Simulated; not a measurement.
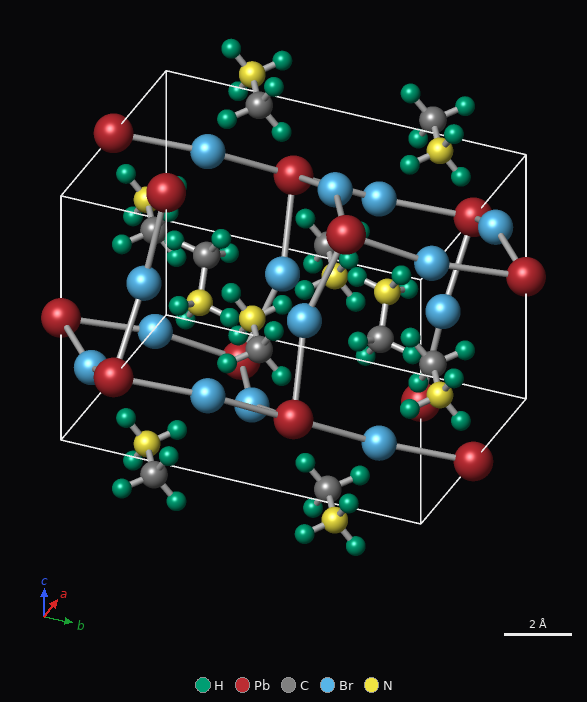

*The structure (ball-and-stick view of the cell of the calculation, seen at an oblique angle).*

# PbH₆CBr₃N: band-structure calculation (part 1 of 2)

The run: band-structure calculation of PbH₆CBr₃N (Pnma, 48 atoms in the cell). Method and program: DFT r2SCAN, scalar-relativistic, plane waves, PAW, no spin polarisation.

The structure derives from a Materials Project entry.

## Input
```yaml
crystal:
  lattice:
    - [7.8345238987, 0.0, 0.0]
    - [0.0, 11.8745467099, 0.0]
    - [0.0, 0.0, 8.6673427816]
  atoms:
    - { symbol: H, position: [0.493446164, 0.6789734903, 0.6483650007] }
    - { symbol: H, position: [-0.006553836, 0.8210265097, 0.8516349993] }
    - { symbol: H, position: [0.506553836, 0.1789734903, 0.3516349993] }
    - { symbol: H, position: [1.006553836, 0.3210265097, 0.1483650007] }
    - { symbol: H, position: [0.506553836, 0.3210265097, 0.3516349993] }
    - { symbol: H, position: [1.006553836, 0.1789734903, 0.1483650007] }
    - { symbol: H, position: [0.493446164, 0.8210265097, 0.6483650007] }
    - { symbol: H, position: [-0.006553836, 0.6789734903, 0.8516349993] }
    - { symbol: H, position: [0.6703120706, 0.75, 0.589152142] }
    - { symbol: H, position: [0.1703120706, 0.75, 0.910847858] }
    - { symbol: H, position: [0.3296879294, 0.25, 0.410847858] }
    - { symbol: H, position: [0.8296879294, 0.25, 0.089152142] }
    - { symbol: H, position: [0.5170108228, 0.6741821709, 0.3699488335] }
    - { symbol: H, position: [0.0170108228, 0.8258178291, 0.1300511665] }
    - { symbol: H, position: [0.4829891772, 0.1741821709, 0.6300511665] }
    - { symbol: H, position: [0.9829891772, 0.3258178291, 0.8699488335] }
    - { symbol: H, position: [0.4829891772, 0.3258178291, 0.6300511665] }
    - { symbol: H, position: [0.9829891772, 0.1741821709, 0.8699488335] }
    - { symbol: H, position: [0.5170108228, 0.8258178291, 0.3699488335] }
    - { symbol: H, position: [0.0170108228, 0.6741821709, 0.1300511665] }
    - { symbol: H, position: [0.3305781066, 0.75, 0.4331028942] }
    - { symbol: H, position: [0.8305781066, 0.75, 0.0668971058] }
    - { symbol: H, position: [0.6694218934, 0.25, 0.5668971058] }
    - { symbol: H, position: [0.1694218934, 0.25, 0.9331028942] }
    - { symbol: Pb, position: [0.5, 0.0, 0.0] }
    - { symbol: Pb, position: [0.0, 0.5, 0.5] }
    - { symbol: Pb, position: [0.5, 0.5, 0.0] }
    - { symbol: Pb, position: [0.0, 0.0, 0.5] }
    - { symbol: C, position: [0.4707740411, 0.75, 0.4292764283] }
    - { symbol: C, position: [0.9707740411, 0.75, 0.0707235717] }
    - { symbol: C, position: [0.5292259589, 0.25, 0.5707235717] }
    - { symbol: C, position: [0.0292259589, 0.25, 0.9292764283] }
    - { symbol: Br, position: [0.4593002628, 0.75, 0.0098874244] }
    - { symbol: Br, position: [0.9593002628, 0.75, 0.4901125756] }
    - { symbol: Br, position: [0.5406997372, 0.25, 0.9901125756] }
    - { symbol: Br, position: [0.0406997372, 0.25, 0.5098874244] }
    - { symbol: Br, position: [0.8036305339, 0.9729046946, 0.7944406355] }
    - { symbol: Br, position: [0.3036305339, 0.5270953054, 0.7055593645] }
    - { symbol: Br, position: [0.1963694661, 0.4729046946, 0.2055593645] }
    - { symbol: Br, position: [0.6963694661, 0.0270953054, 0.2944406355] }
    - { symbol: Br, position: [0.1963694661, 0.0270953054, 0.2055593645] }
    - { symbol: Br, position: [0.6963694661, 0.4729046946, 0.2944406355] }
    - { symbol: Br, position: [0.8036305339, 0.5270953054, 0.7944406355] }
    - { symbol: Br, position: [0.3036305339, 0.9729046946, 0.7055593645] }
    - { symbol: "N", position: [0.5370623399, 0.75, 0.5890831081] }
    - { symbol: "N", position: [0.0370623399, 0.75, 0.9109168919] }
    - { symbol: "N", position: [0.4629376601, 0.25, 0.4109168919] }
    - { symbol: "N", position: [0.9629376601, 0.25, 0.0890831081] }
basis:
  ecutwfc: 500
kpoints:
  mp_grid: { grid: [4, 4, 4] }
  band_path:
    path:
      - [[0.0, 0.0, 0.0], [0.5, 0.0, 0.0], [0.5, 0.5, 0.0], [0.0, 0.5, 0.0], [0.0, 0.0, 0.0], [0.0, 0.0, 0.5], [0.5, 0.0, 0.5], [0.5, 0.5, 0.5], [0.0, 0.5, 0.5], [0.0, 0.0, 0.5]]
      - [[0.5, 0.0, 0.0], [0.5, 0.0, 0.5]]
      - [[0.0, 0.5, 0.0], [0.0, 0.5, 0.5]]
      - [[0.5, 0.5, 0.0], [0.5, 0.5, 0.5]]
    npoints: 10
hamiltonian:
  xc: r2scan
scf:
  occupations: { method: gaussian, width: 0.02 }
  n_extra_bands: 120
output:
  forces: true
  stress: true
  eigenvalues: true
  populations: true
  dos: { projected: true, de: 0.02, nscf_kmesh: { grid: [6, 6, 6] } }
  bader: false
  write_density: true
  write_potential: true
  elf: true
  volumetric_format: npy
```

Hardware: 8 threads of Intel Xeon @ 2.50GHz (Skylake/Cascade Lake), 189 GiB of memory available, shared host.

Command:
```bash
dft run input.yaml --threads 8 --pin off --max-ram 22528MiB --backend cpu --events-out ev --progress --plain --runs-dir out
```

## Output
```
scf.n_extra_bands = 120 over 100 filled bands (N_el = 200.0): the run solves 220 bands
Engine: dft, x86_64-unknown-linux-gnu
Pseudopotentials: kind: paw
Pseudopotential: H, paw, valence charge 1, recommended cutoff 500 eV (meta_gga), H.paw
Pseudopotential: Pb, paw, valence charge 14, recommended cutoff 500 eV (meta_gga), Pb.paw
Pseudopotential: C, paw, valence charge 4, recommended cutoff 500 eV (meta_gga), C.paw
Pseudopotential: Br, paw, valence charge 7, recommended cutoff 500 eV (meta_gga), Br.paw
Pseudopotential: N, paw, valence charge 5, recommended cutoff 500 eV (meta_gga), N.paw
Functional definition: r2SCAN
  parameter k0 = 0.174
  parameter k1 = 0.065
  parameter a1 = 4.9479
  exchange = r2scan_x(k0 = k0, k1 = k1, a1 = a1)
  correlation = r2scan_c
Crystal: 48 atoms, lattice volume = 806.335 Å³
Basis set: ecut = 500 eV, 20509 PW (Γ), exchange–correlation on 240×360×256 points (64 copies of the dense FFT grid, shifted against one another)
Bands: 220, of which v1, the nominal top of the filled ones, is band 100 counted from 1 (99 counted from 0)
Symmetry: 8 space group operations
Space group: Pnma (ITA 62), of the structure as read, at distance tolerance 9.3e-5 Å
k-points: 27 of 64
Non-local potential: H, projectors of the file, l = 0: 2, l = 1: 1
Non-local potential: Pb, projectors of the file, l = 0: 2, l = 1: 2, l = 2: 2, l = 3: 2
Non-local potential: C, projectors of the file, l = 0: 2, l = 1: 2, l = 2: 1
Non-local potential: Br, projectors of the file, l = 0: 2, l = 1: 2, l = 2: 2
Non-local potential: N, projectors of the file, l = 0: 2, l = 1: 2, l = 2: 1
PAW form: soft (Blöchl's): semilocal exchange-correlation on the pseudo side does not see the compensation charge
PAW frozen core: Pb, regenerated for the run's functional (the file was generated under x = pbe(κ = 0.804, μ = 0.2195149727645171), c = pbe(β = 0.06672455060314922))
PAW frozen core: C, regenerated for the run's functional (the file was generated under x = pbe(κ = 0.804, μ = 0.2195149727645171), c = pbe(β = 0.06672455060314922))
PAW frozen core: Br, regenerated for the run's functional (the file was generated under x = pbe(κ = 0.804, μ = 0.2195149727645171), c = pbe(β = 0.06672455060314922))
PAW frozen core: N, regenerated for the run's functional (the file was generated under x = pbe(κ = 0.804, μ = 0.2195149727645171), c = pbe(β = 0.06672455060314922))
PAW one-centre angular grid: H, 302 points (default); XC on 160 Gauss nodes
PAW one-centre angular grid: Pb, 590 points (default); XC on 160 Gauss nodes
PAW one-centre angular grid: C, 302 points (default); XC on 239 of its mesh's 2573 points in the sphere
PAW one-centre angular grid: Br, 302 points (default); XC on 160 Gauss nodes
PAW one-centre angular grid: N, 302 points (default); XC on 160 Gauss nodes
Initial density: superposition of atomic densities (neutral atoms: chi_scale 0, normalization atom), corrected by the library's trained network
Initial wavefunctions: pseudopotential atomic-orbital guess
Functional: x = r2scan, c = r2scan; τ floored in thin density (d = 2e-4 eV/Å³)
SCF iter   1: F=—  HF=-84154.509469 eV  |F-HF|=—  |Δ(HF+E_count)|=         —  Δρ=4.22e-3  dr2=1.60e-1  dr2_τ=1.76e0  ethr=1.77e-3  ⟨swp⟩=6.0  Hψ=29933  notcnv=0  defer=2450
preconditioner: auto → Resta (q_TF=auto, 2.163 Å⁻¹)  ε∞=1.9  [insulator: Δε(μ)=2.387 eV  Ē_g=18.755 eV  σ=0.020 eV  W_gap=1.00  n_scr=132 (ndim 8)  ℏωp=18.1 eV  f_vac=0.072  D(μ)=0.00/eV (n_scr^D=0)  ε∞_Penn≈1.9]
SCF iter   2: F=—  HF=-84153.802016 eV  |F-HF|=—  |Δ(HF+E_count)|=   7.07e-1  Δρ=2.00e-3  dr2=2.85e-2  dr2_τ=1.66e-3  ethr=7.99e-5  ⟨swp⟩=2.0  Hψ=9679  notcnv=0  defer=3092
SCF iter   3: F=—  HF=-84153.793899 eV  |F-HF|=—  |Δ(HF+E_count)|=   8.12e-3  Δρ=4.90e-4  dr2=1.76e-3  dr2_τ=2.22e-4  ethr=1.43e-5  ⟨swp⟩=2.1  Hψ=4864  notcnv=0  defer=3092
SCF iter   4: F=—  HF=-84153.794050 eV  |F-HF|=—  |Δ(HF+E_count)|=   1.51e-4  Δρ=1.79e-4  dr2=2.52e-4  dr2_τ=4.61e-5  ethr=8.80e-7  ⟨swp⟩=2.0  Hψ=4971  notcnv=0  defer=3092
SCF iter   5: F=—  HF=-84153.794107 eV  |F-HF|=—  |Δ(HF+E_count)|=   5.65e-5  Δρ=4.14e-5  dr2=1.12e-5  dr2_τ=1.09e-6  ethr=1.26e-7  ⟨swp⟩=2.0  Hψ=5548  notcnv=0  defer=3092
SCF iter   6: F=—  HF=-84153.794196 eV  |F-HF|=—  |Δ(HF+E_count)|=   8.98e-5  Δρ=1.56e-5  dr2=1.74e-6  dr2_τ=2.25e-7  ethr=5.59e-9  ⟨swp⟩=2.0  Hψ=5548  notcnv=0  defer=3092
SCF iter   7: F=—  HF=-84153.794197 eV  |F-HF|=—  |Δ(HF+E_count)|=   4.18e-7  Δρ=4.53e-6  dr2=1.42e-7  dr2_τ=2.27e-8  ethr=8.72e-10  ⟨swp⟩=2.0  Hψ=5463  notcnv=0  defer=3092
SCF iter   8: F=-84153.794197 eV  HF=-84153.794197 eV  |F-HF|=5.21e-9  |Δ(HF+E_count)|=   7.25e-8  Δρ=7.66e-7  dr2=4.77e-9  dr2_τ=2.66e-10  ethr=5.00e-11  ⟨swp⟩=24.6  Hψ=65125  notcnv=0
SCF 1 converged in 8 iterations: F = -84153.794197 eV  dr2 = 4.77e-9
  greatest PAW one-centre occupation: 0.981 electrons in one spin orbital (limit 2), on the Pb atom at site 24 (counted from 0), in its partial waves of l = 2
```

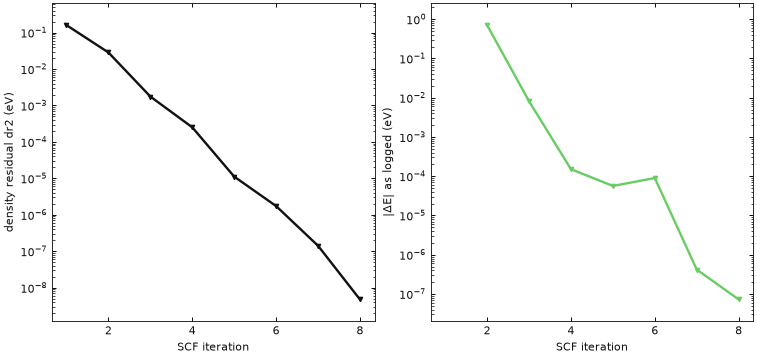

*Convergence of the self-consistent field: density residual dr2 and size of the energy change against the SCF iteration.*

The residual falls at every step.

```
NSCF: frozen V_eff on 124 k-points
NSCF: frozen V_eff on 64 k-points
SCF converged after 8 iterations
Free energy (F): -84153.794197 eV
Harris-Foulkes:  -84153.794197 eV  (|F-HF|=5.21e-9)
Internal energy: -84153.794197 eV  (E = F + TS)
E sigma→0 (E₀):  -84153.794197 eV
Fermi energy:    3.482633 eV
--- Per-component energies (eV) ---
  E_band       = -1335.165701
  E_kinetic    = 3974.655446
  E_local      = -11820.497918  (includes V_loc(G=0)·N_el)
  E_nonlocal   = 2570.874833
  E_hartree    = 4120.805293
  E_xc         = -4486.799710
  E_vxc        = -2863.084920  (∫ρ·V_xc dr)
  E_paw        = -69898.605450  (= ΣΔE_a)
  E_vpaw       = -1603.906505  (= ΣTr[D̂ρ^β])
  E_aug_tail   = -0.010931  (compensation charges beyond the density's cutoff)
  E_vtau       = 165.193751  (kinetic-family band-sum trace: ∫τ·v_τ [+ j·A + Jᵃ·Aᵃ] dr)
  E_ewald      = -8615.962091
  E_core_change = 1.746332  (= ΣΔE_core)
  E_smearing   = -0.000000  (= −TS)
  E_closure    = 0.000000  (closes the sum)
  Σ components = -84153.794197   (vs F -84153.794197, Δ=0.00e0)
--- Forces (eV/Å), atoms counted from 1 ---
  atom   1  H      0.20714728     0.45606352    -0.26832162
  atom   2  H      0.20714728    -0.45606352     0.26832162
  atom   3  H     -0.20714728     0.45606352     0.26832162
  atom   4  H     -0.20714728    -0.45606352    -0.26832162
  atom   5  H     -0.20714728    -0.45606352     0.26832162
  atom   6  H     -0.20714728     0.45606352    -0.26832162
  atom   7  H      0.20714728    -0.45606352    -0.26832162
  atom   8  H      0.20714728     0.45606352     0.26832162
  atom   9  H     -0.55604245     0.00000000     0.02404688
  atom  10  H     -0.55604245     0.00000000    -0.02404688
  atom  11  H      0.55604245     0.00000000    -0.02404688
  atom  12  H      0.55604245     0.00000000     0.02404688
  atom  13  H     -0.13207201     0.33920930     0.21378049
  atom  14  H     -0.13207201    -0.33920930    -0.21378049
  atom  15  H      0.13207201     0.33920930    -0.21378049
  atom  16  H      0.13207201    -0.33920930     0.21378049
  atom  17  H      0.13207201    -0.33920930    -0.21378049
  atom  18  H      0.13207201     0.33920930     0.21378049
  atom  19  H     -0.13207201    -0.33920930     0.21378049
  atom  20  H     -0.13207201     0.33920930    -0.21378049
  atom  21  H      0.39474537    -0.00000000     0.00029246
  atom  22  H      0.39474537    -0.00000000    -0.00029246
  atom  23  H     -0.39474537    -0.00000000    -0.00029246
  atom  24  H     -0.39474537    -0.00000000     0.00029246
  atom  25  Pb     0.00000000     0.00000000     0.00000000
  atom  26  Pb     0.00000000     0.00000000    -0.00000000
  atom  27  Pb     0.00000000     0.00000000     0.00000000
  atom  28  Pb     0.00000000     0.00000000    -0.00000000
  atom  29  C     -0.18457174     0.00000000    -0.53281021
  atom  30  C     -0.18457174     0.00000000     0.53281021
  atom  31  C      0.18457174     0.00000000     0.53281021
  atom  32  C      0.18457174     0.00000000    -0.53281021
  atom  33  Br     0.01759432     0.00000000     0.05403967
  atom  34  Br     0.01759432     0.00000000    -0.05403967
  atom  35  Br    -0.01759432    -0.00000000    -0.05403967
  atom  36  Br    -0.01759432     0.00000000     0.05403967
  atom  37  Br    -0.03033172     0.01587824     0.02867531
  atom  38  Br    -0.03033172    -0.01587824    -0.02867531
  atom  39  Br     0.03033172     0.01587824    -0.02867531
  atom  40  Br     0.03033172    -0.01587824     0.02867531
  atom  41  Br     0.03033172    -0.01587824    -0.02867531
  atom  42  Br     0.03033172     0.01587824     0.02867531
  atom  43  Br    -0.03033172    -0.01587824     0.02867531
  atom  44  Br    -0.03033172     0.01587824    -0.02867531
  atom  45  N      0.21091345     0.00000000     0.62268447
  atom  46  N      0.21091345     0.00000000    -0.62268447
  atom  47  N     -0.21091345     0.00000000    -0.62268447
  atom  48  N     -0.21091345     0.00000000     0.62268447
  max |Σ_I F_I| component: 1.11e-16 eV/Å
--- Stress (GPa, compression-positive) ---
        0.015569      -0.000000       0.000000
       -0.000000      -0.148652       0.000000
        0.000000       0.000000       0.422140
  P = ⅓ Tr σ = 0.0964 GPa (0.964 kbar)
--- Band table (eV; the first three rows and the last of 27) ---
  k-point 0: bands = ["-18.1746", "-18.1731", "-18.1646", "-18.1637", "-14.8354", "-14.8276", "-14.8276", "-14.8121", "-14.7840", "-14.7553", "-14.7494", "-14.7494", "-14.7280", "-14.7277", "-14.7270", "-14.7268", "-14.7157", "-14.7143", "-14.7143", "-14.7133", "-14.7073", "-14.7065", "-14.7065", "-14.7059", "-12.5269", "-12.3469", "-12.2564", "-12.2379", "-12.2215", "-12.1789", "-12.1594", "-12.1105", "-12.0916", "-11.9151", "-11.8944", "-11.8879", "-10.7768", "-10.7537", "-10.7532", "-10.7485",
      "-6.9923", "-6.9698", "-6.9417", "-6.9325", "-6.8753", "-6.8748", "-6.8670", "-6.8253", "-6.2279", "-5.6767", "-5.1552", "-4.7370", "-4.7046", "-4.6959", "-4.6866", "-4.4689", "-2.7031", "-2.6990", "-2.6934", "-2.6507", "-2.6133", "-2.5968", "-2.5923", "-2.5886", "-1.6900", "-1.6139", "-1.5624", "-1.3417", "-1.2022", "-1.1171", "-0.3461", "-0.3454", "-0.1878", "-0.1327", "-0.0867", "-0.0067", "0.1720", "0.2267", "0.2357", "0.2689",
      "0.3040", "0.3411", "0.3554", "0.3922", "0.4105", "0.4124", "0.4220", "0.5213", "0.5398", "0.5560", "0.7016", "0.7626", "0.8290", "0.8667", "0.9090", "0.9451", "0.9819", "1.2554", "1.7678", "2.3012", "4.6641", "4.7076", "4.9034", "5.1417", "5.3042", "5.4857", "6.9846", "7.5213", "7.5934", "8.0216", "8.1326", "8.2790", "8.3540", "8.4494", "8.4699", "8.5031", "8.7365", "8.8510", "8.8621", "8.9549",
      "9.0072", "9.1957", "9.3188", "9.4797", "9.5097", "9.6035", "9.6362", "9.7142", "9.7605", "9.7954", "9.8582", "10.0228", "10.3125", "10.3246", "10.3997", "10.4714", "10.5300", "10.5712", "10.6463", "10.7733", "10.8024", "10.9256", "11.1031", "11.1293", "11.2140", "11.3136", "11.3677", "11.3712", "11.4573", "11.5591", "11.6851", "11.7083", "11.8308", "12.0888", "12.1181", "12.1333", "12.1347", "12.1706", "12.2418", "12.2457",
      "12.3766", "12.4964", "12.6298", "12.6726", "12.9046", "12.9850", "13.3145", "13.3184", "13.3246", "13.3523", "13.5174", "13.7303", "13.8719", "14.0450", "14.0651", "14.2666", "14.2867", "14.5101", "14.5727", "14.6085", "14.6447", "14.6643", "14.8289", "15.1166", "15.1892", "15.2971", "15.2982", "15.4279", "15.5210", "15.5361", "15.9257", "15.9413", "15.9618", "16.0299", "16.3156", "16.3976", "16.4298", "16.4411", "16.5940", "16.5958",
      "16.6016", "16.6325", "16.8234", "16.9175", "16.9837", "17.0203", "17.0265", "17.1349", "17.2051", "17.2315", "17.2503", "17.2847", "17.3537", "17.4085", "17.4721", "17.4963", "17.6318", "17.7532", "17.7540", "18.0656"]
```

The r2SCAN single point behind this (48 atoms in its input) took 14 min on 8 threads of Intel Xeon at 2.5 GHz (Skylake/Cascade Lake). The machine was shared with other jobs. The program was a development build.
